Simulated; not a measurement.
# P₂H₂+ (quartet): correlated methods under varied settings

Aim: run P₂H₂+ (quartet) at one geometry under a spread of methods and options, and see what each costs and gives.

Method: the settings change from run to run; program: unnamed code, Gaussian basis.

30 further runs of the same task are left out: 9 that didn't finish, 21 set aside as unsound or not needed.

## 1. The geometry

The geometry is a PBE0/def2-TZVP stationary point (not a proven minimum) of the parent state, kept for this charge and spin.

4 atoms, charge 1, spin multiplicity 4.

Atoms are counted from 1 here; the program's logs count them from 0.

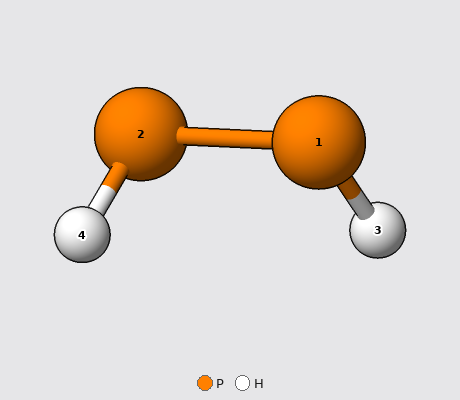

The geometry (phosphorus orange, hydrogen white); atoms are numbered from 1 in the order of the file.

Coordinates:

```xyz
4
charge 1, multiplicity 4
P    -0.0313   -0.0735    1.0770
P    -0.0314    0.0735   -1.0770
H     0.9634    0.9311    1.2762
H     0.9634   -0.9311   -1.2762
```

## 2. CCSD(T) on UHF/6-31G

The input, in.yaml:

```yaml
crystal:
  periodic: [false, false, false]
  atoms:
    - {symbol: P, position_ang: [-0.031349, -0.073548, 1.077042]}
    - {symbol: P, position_ang: [-0.031350, 0.073548, -1.077042]}
    - {symbol: H, position_ang: [0.963360, 0.931093, 1.276164]}
    - {symbol: H, position_ang: [0.963376, -0.931077, -1.276164]}
basis:
  gaussian: {orbitals: 6-31G}
total_charge: 1
magnetization: {spin_polarized: true, initial_magnetization: 3}
correlation: {method: ccsd_t, electrons: all}
accuracy: high
```

The run is started by

```sh
> dft run in.yaml --threads 1 --pin off --events-out ev --progress --plain --max-ram 2393MiB
```

Output:

```text
Functional definition: HF
  name "HF"
  cite "Fock, Z. Phys. 61, 126 (1930) doi:10.1007/BF01340294"
  parent pbe
  exchange = exact_x
  correlation = 0
649 factors; integrals over basis functions are off by at most 3.8e-9 eV
mean field evaluation 1: about -18561.7111 eV, gradient 6.6e0 eV
mean field evaluation 2: about -18561.7224 eV, gradient 6.6e0 eV
mean field evaluation 4: about -18562.4264 eV, gradient 9.7e-1 eV
mean field evaluation 8: about -18562.4580 eV, gradient 1.6e-2 eV
mean field evaluation 16: about -18562.2940 eV, gradient 2.3e0 eV
mean field evaluation 32: about -18560.2445 eV, gradient 2.0e-1 eV
mean field -18562.45802687 eV, -682.1577504013 hartree, gradient 1.0e-8 eV, S^2 3.789971; 3 other end points of the search recorded, 0 dependent functions left out
determinant -18562.45802687 eV, -682.1577504013 hartree, with singles and doubles -18565.40693398 eV, -682.2661207389 hartree
determinant -18560.24682680 eV, -682.0764902979 hartree, with singles and doubles -18563.62437306 eV, -682.2006128334 hartree
reference -18562.45802687 eV, -682.1577504013 hartree; 17, 14 occupied and 13, 16 virtual orbitals, 649 factors
second order -2.20677071 eV of doubles, -0.00000000 eV of singles
cycle   1  -2.94877838 eV  change    1.3e-4 eV  update   7.3e-4
cycle   2  -2.94867986 eV  change    9.9e-5 eV  update   5.1e-4
cycle   3  -2.94871962 eV  change   -4.0e-5 eV  update   1.5e-4
cycle   4  -2.94874669 eV  change   -2.7e-5 eV  update   6.3e-5
cycle   5  -2.94881092 eV  change   -6.4e-5 eV  update   2.2e-5
cycle   6  -2.94883711 eV  change   -2.6e-5 eV  update   6.3e-6
cycle   7  -2.94883488 eV  change    2.2e-6 eV  update   2.5e-6
cycle   8  -2.94883214 eV  change    2.7e-6 eV  update   1.1e-6
cycle   9  -2.94883150 eV  change    6.4e-7 eV  update   4.2e-7
cycle  10  -2.94883162 eV  change   -1.2e-7 eV  update   1.4e-7
cycle  11  -2.94883166 eV  change   -4.0e-8 eV  update   4.8e-8
cycle  12  -2.94883165 eV  change    1.3e-8 eV  update   2.7e-8
cycle  13  -2.94883153 eV  change    1.2e-7 eV  update   9.2e-8
cycle  14  -2.94883152 eV  change    7.1e-9 eV  update   3.7e-8
cycle  15  -2.94883152 eV  change   1.8e-10 eV  update   1.2e-8
cycle  16  -2.94883153 eV  change   -4.5e-9 eV  update   5.5e-9
cycle  17  -2.94883153 eV  change  -4.8e-10 eV  update   2.6e-9
perturbative correction -0.05685408 eV, -0.0020893489 hartree
Total energy: -18565.46371247 eV, -682.2682073101 hartree
```

Wall time 2.9 s (1 thread of Arm Neoverse V1, shared host).

From the report: ⟨S²⟩ of the determinant 3.790 (pure quartet: 3.75); correlation -3.0057 eV; T1 0.012; largest double amplitude 0.08.

## 3. MP2 on UHF/cc-pVDZ

in.yaml, as its differences from that of step 2:

```diff
@@ -8,6 +8,6 @@
 basis:
-  gaussian: {orbitals: 6-31G}
+  gaussian: {orbitals: cc-pVDZ}
 total_charge: 1
 magnetization: {spin_polarized: true, initial_magnetization: 3}
-correlation: {method: ccsd_t, electrons: all}
-accuracy: high
+correlation: {method: mp2, electrons: outside_noble_gas}
+scf: {lower_state_search: off}
```

Launched as before.

Output:

```text
Functional definition: HF
  name "HF"
  cite "Fock, Z. Phys. 61, 126 (1930) doi:10.1007/BF01340294"
  parent pbe
  exchange = exact_x
  correlation = 0
these checks for a lower state are left out or cut short: stability, starts, cluster_reference, orbital_swaps, neighbouring_geometries, increment
476 factors; integrals over basis functions are off by at most 1.2e-3 eV
mean field evaluation 1: about -18564.5718 eV, gradient 8.2e0 eV
mean field evaluation 2: about -18564.6151 eV, gradient 8.2e0 eV
mean field evaluation 4: about -18565.5917 eV, gradient 1.2e0 eV
mean field evaluation 8: about -18565.6303 eV, gradient 2.7e-3 eV
mean field -18565.63027880 eV, -682.2743285098 hartree, gradient 1.5e-6 eV, S^2 3.804307; 0 other end points of the search recorded, 0 dependent functions left out
10 core orbitals not correlated: weight in the atoms' cores, before any rotation towards them, 1.000 or more for the frozen orbitals, at most 0.000 for the correlated occupied ones
reference -18565.63027880 eV, -682.2743285098 hartree; 7, 4 occupied and 29, 32 virtual orbitals, 476 factors
second order -4.75409309 eV of doubles, -0.00000000 eV of singles
Total energy: -18570.38437189 eV, -682.4490382084 hartree
Checks for a lower state left out: stability, starts, cluster_reference, orbital_swaps, neighbouring_geometries, increment
```

Run time: 0.33 s. Hardware: 1 thread of Arm Neoverse V1, shared host.

From the report: ⟨S²⟩ of the determinant 3.804 (pure quartet: 3.75).

## 4. BCCD(T) on UHF/cc-pVDZ

in.yaml, as its differences from that of step 3:

```diff
@@ -8,6 +8,7 @@
 basis:
-  gaussian: {orbitals: cc-pVDZ}
+  gaussian: {orbitals: cc-pVDZ, fitting: {mean_field: def2-universal-jkfit}}
 total_charge: 1
 magnetization: {spin_polarized: true, initial_magnetization: 3}
-correlation: {method: mp2, electrons: outside_noble_gas}
-scf: {lower_state_search: off}
+hamiltonian: {pseudopotentials: {relativity: scalar}}
+correlation: {method: bccd_t, electrons: valence}
+output: {forces: true}
```

Launched as before.

Output:

```text
Functional definition: HF
  name "HF"
  cite "Fock, Z. Phys. 61, 126 (1930) doi:10.1007/BF01340294"
  parent pbe
  exchange = exact_x
  correlation = 0
292 factors; integrals over basis functions are off by at most 4.0e-1 eV
mean field evaluation 1: about -18604.3065 eV, gradient 8.2e0 eV
mean field evaluation 2: about -18605.1083 eV, gradient 3.2e0 eV
mean field evaluation 4: about -18605.3141 eV, gradient 5.2e-1 eV
mean field evaluation 8: about -18604.3063 eV, gradient 8.2e0 eV
mean field evaluation 16: about -18605.3193 eV, gradient 2.2e-1 eV
mean field evaluation 32: about -18603.2243 eV, gradient 4.1e-4 eV
mean field -18605.32232224 eV, -683.7329842018 hartree, gradient 1.5e-6 eV, S^2 3.804051; 3 other end points of the search recorded, 0 dependent functions left out
determinant -18605.32232224 eV, -683.7329842018 hartree, with singles and doubles -18611.19516994 eV, -683.9488073740 hartree
determinant -18603.22426836 eV, -683.6558821438 hartree, with singles and doubles -18609.42259263 eV, -683.8836663593 hartree
10 core orbitals not correlated: weight in the atoms' cores, before any rotation towards them, 1.000 or more for the frozen orbitals, at most 0.000 for the correlated occupied ones
reference -18605.32232224 eV, -683.7329842018 hartree; 7, 4 occupied and 29, 32 virtual orbitals, 292 factors
second order -4.75113925 eV of doubles, -0.00000000 eV of singles
cycle   1  -5.86418076 eV  change    8.7e-3 eV  update   5.4e-3
cycle   2  -5.86297627 eV  change    1.2e-3 eV  update   2.0e-3
cycle   3  -5.86202051 eV  change    9.6e-4 eV  update   1.2e-3
cycle   4  -5.86255899 eV  change   -5.4e-4 eV  update   5.4e-4
cycle   5  -5.86263143 eV  change   -7.2e-5 eV  update   2.4e-4
cycle   6  -5.86257367 eV  change    5.8e-5 eV  update   1.2e-4
cycle   7  -5.86254701 eV  change    2.7e-5 eV  update   5.8e-5
cycle   8  -5.86254134 eV  change    5.7e-6 eV  update   2.4e-5
cycle   9  -5.86253725 eV  change    4.1e-6 eV  update   9.4e-6
cycle  10  -5.86253755 eV  change   -3.0e-7 eV  update   3.8e-6
cycle  11  -5.86253795 eV  change   -4.0e-7 eV  update   1.6e-6
cycle  12  -5.86253849 eV  change   -5.4e-7 eV  update   6.4e-7
cycle  13  -5.86253840 eV  change    9.1e-8 eV  update   2.8e-7
perturbative correction -0.20539225 eV, -0.0075480258 hartree
the calculation of the forces begins
Total energy: -18611.39025288 eV, -683.9559765399 hartree
Relativity: scalar
Atom 0 at    -0.031349    -0.073548     1.077042 Å, force     0.009216     0.019697     1.402099 eV/Å
Atom 1 at    -0.031350     0.073548    -1.077042 Å, force     0.009217    -0.019697    -1.402099 eV/Å
Atom 2 at     0.963360     0.931093     1.276164 Å, force    -0.009218     0.172347     0.369761 eV/Å
Atom 3 at     0.963376    -0.931077    -1.276164 Å, force    -0.009215    -0.172347    -0.369761 eV/Å
Dipole moment:     0.120601     0.000001     0.000000 e Å
```

Wall time 3.5 s (1 thread of Arm Neoverse V1, shared host).

From the report: ⟨S²⟩ of the determinant 3.804 (pure quartet: 3.75); correlation -6.0679 eV; largest double amplitude 0.06.

## 5. HF/cc-pVDZ

The input, in.yaml:

```yaml
crystal:
  periodic: [false, false, false]
  atoms:
    - {symbol: P, position_ang: [-0.031349, -0.073548, 1.077042]}
    - {symbol: P, position_ang: [-0.031350, 0.073548, -1.077042]}
    - {symbol: H, position_ang: [0.963360, 0.931093, 1.276164]}
    - {symbol: H, position_ang: [0.963376, -0.931077, -1.276164]}
basis:
  gaussian: {orbitals: cc-pVDZ, point_charges: [{charge: 0.50, position_ang: [4.492, 0.171, 0.427]}]}
total_charge: 1
magnetization: {spin_polarized: false, initial_magnetization: 3}
hamiltonian: {xc: hf}
output: {orbitals: {seedname: orbitals}}
```

Same command.

Output:

```text
Functional definition: HF
  name "HF"
  cite "Fock, Z. Phys. 61, 126 (1930) doi:10.1007/BF01340294"
  parent pbe
  exchange = exact_x
  correlation = 0
476 factors; integrals over basis functions are off by at most 1.2e-3 eV
mean field evaluation 1: about -18562.9515 eV, gradient 8.6e0 eV
mean field evaluation 2: about -18562.9892 eV, gradient 8.6e0 eV
mean field evaluation 4: about -18563.7261 eV, gradient 8.0e-1 eV
mean field evaluation 8: about -18563.7331 eV, gradient 9.0e-2 eV
mean field evaluation 16: about -18563.5514 eV, gradient 2.6e0 eV
mean field evaluation 32: about -18563.6951 eV, gradient 7.0e-1 eV
mean field evaluation 64: about -18563.7326 eV, gradient 9.1e-3 eV
mean field evaluation 96: about -18563.7333 eV, gradient 3.9e-2 eV
mean field -18563.74014670 eV, -682.2048674364 hartree, gradient 1.9e-5 eV, S^2 3.750000; 2 other end points of the search recorded, 0 dependent functions left out
reference -18563.74014670 eV, -682.2048674364 hartree; 17, 14 occupied and 29, 32 virtual orbitals, 476 factors
Total energy: -18563.74014670 eV, -682.2048674364 hartree
```

It took 0.93 s on 1 thread of Arm Neoverse V1, shared host.

## 6. BCCD on UHF/def2-mTZVP

The input, in.yaml:

```yaml
crystal:
  periodic: [false, false, false]
  atoms:
    - {symbol: P, position_ang: [-0.031349, -0.073548, 1.077042]}
    - {symbol: P, position_ang: [-0.031350, 0.073548, -1.077042]}
    - {symbol: H, position_ang: [0.963360, 0.931093, 1.276164]}
    - {symbol: H, position_ang: [0.963376, -0.931077, -1.276164]}
basis:
  gaussian: {orbitals: def2-mTZVP}
total_charge: 1
magnetization: {spin_polarized: true, initial_magnetization: 3}
correlation: {method: bccd, electrons: valence, diis_vectors: 4}
```

Launched as before.

Output:

```text
Functional definition: HF
  name "HF"
  cite "Fock, Z. Phys. 61, 126 (1930) doi:10.1007/BF01340294"
  parent pbe
  exchange = exact_x
  correlation = 0
420 factors; integrals over basis functions are off by at most 1.1e-3 eV
mean field evaluation 1: about -18564.4341 eV, gradient 8.8e0 eV
mean field evaluation 2: about -18564.4409 eV, gradient 8.8e0 eV
mean field evaluation 4: about -18565.4738 eV, gradient 1.3e0 eV
mean field evaluation 8: about -18565.5143 eV, gradient 3.6e-4 eV
mean field evaluation 16: about -18565.4660 eV, gradient 1.3e0 eV
mean field evaluation 32: about -18563.3790 eV, gradient 3.2e-1 eV
mean field -18565.51420242 eV, -682.2700627814 hartree, gradient 2.6e-6 eV, S^2 3.801349; 3 other end points of the search recorded, 0 dependent functions left out
determinant -18565.51420242 eV, -682.2700627814 hartree, with singles and doubles -18570.83441398 eV, -682.4655769502 hartree
determinant -18563.38564131 eV, -682.1918396034 hartree, with singles and doubles -18569.04864958 eV, -682.3999513187 hartree
10 core orbitals not correlated: weight in the atoms' cores, before any rotation towards them, 1.000 or more for the frozen orbitals, at most 0.000 for the correlated occupied ones
reference -18565.51420242 eV, -682.2700627814 hartree; 7, 4 occupied and 33, 36 virtual orbitals, 420 factors
second order -4.26066715 eV of doubles, -0.00000000 eV of singles
cycle   1  -5.30753125 eV  change   -1.2e-1 eV  update   1.8e-2
cycle   2  -5.31435888 eV  change   -6.8e-3 eV  update   5.5e-3
cycle   3  -5.31564094 eV  change   -1.3e-3 eV  update   2.1e-3
cycle   4  -5.31595623 eV  change   -3.2e-4 eV  update   9.8e-4
cycle   5  -5.31582042 eV  change    1.4e-4 eV  update   4.6e-4
cycle   6  -5.31584256 eV  change   -2.2e-5 eV  update   2.0e-4
cycle   7  -5.31583791 eV  change    4.7e-6 eV  update   9.9e-5
cycle   8  -5.31581796 eV  change    2.0e-5 eV  update   5.0e-5
cycle   9  -5.31580217 eV  change    1.6e-5 eV  update   2.0e-5
cycle  10  -5.31579968 eV  change    2.5e-6 eV  update   9.0e-6
Total energy: -18570.83000210 eV, -682.4654148165 hartree
```

Wall time 1.8 s (1 thread of Arm Neoverse V1, shared host).

From the report: ⟨S²⟩ of the determinant 3.801 (pure quartet: 3.75); correlation -5.3158 eV; largest double amplitude 0.06.

(Continued in part 2 of 2.)
